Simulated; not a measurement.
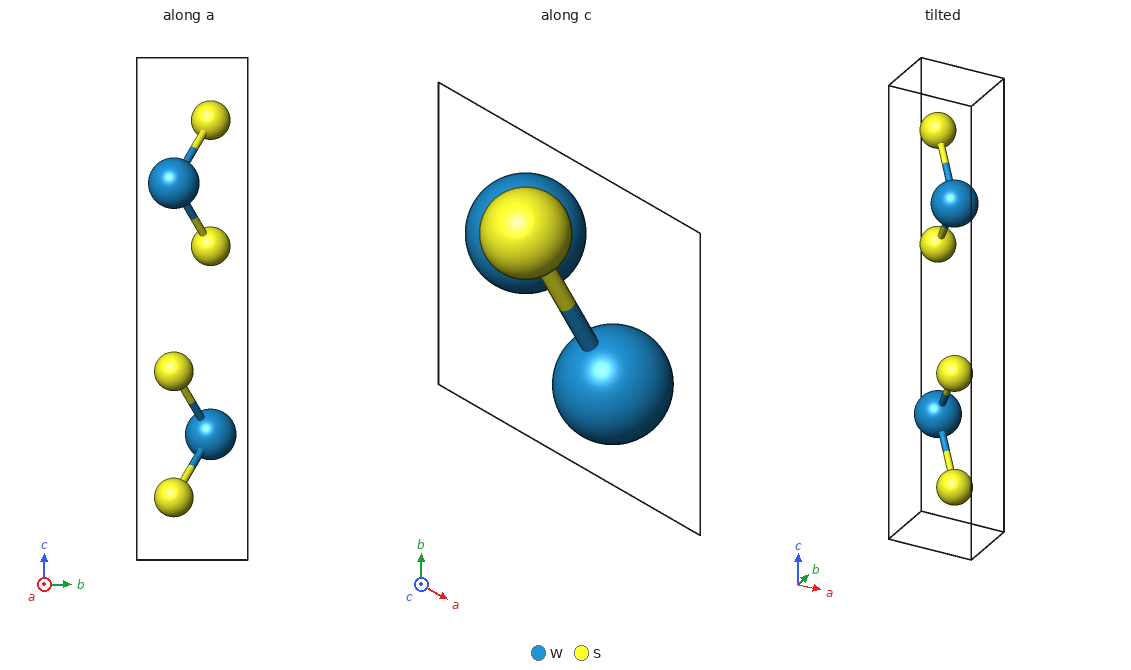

Structure drawing (ball-and-stick), viewed along the a axis, along the c axis and slightly off an axis. Atoms at the boundary of the conventional unit cell (the box) are drawn once for each face, edge or corner they touch.

Lattice parameters: a = 3.180 Å, b = 3.180 Å, c = 12.500 Å, α = 90.00°, β = 90.00°, γ = 120.00°.

> Count the atoms and give the formula.

WS$_{2}$. The cell holds 2 W, 4 S, counting shared atoms by their share.

> Determine the space group.

P6_3/mmc (No. 194), with W on 2c and S on 4f.

> Which known structure type is this?

2H molybdenite (MoS₂) type.

> How do the bonded atoms link up through the crystal?

The bonds build WS2 layers parallel to (001).

It goes back to a structure as deposited in the Crystallography Open Database. Earlier steps of the study may have refined or changed the cell and positions. It was run through an electronic-structure code as a DFT input.

At this level of theory the cell isn't at rest (stretched, at -6 GPa), so its distances can differ from those at equilibrium, the more so the softer the solid.

Run time: the run behind this (6 atoms in its input) took 3 s on 4 threads of Intel Xeon 6975P-C (Granite Rapids), with a peak memory of 0.57 GiB. Command: `dft run input.yaml --threads 4 --pin off --max-ram 8192MiB --backend cpu --events-out ev --progress --plain --runs-dir out`. The host was shared with other jobs. The program was a development build.
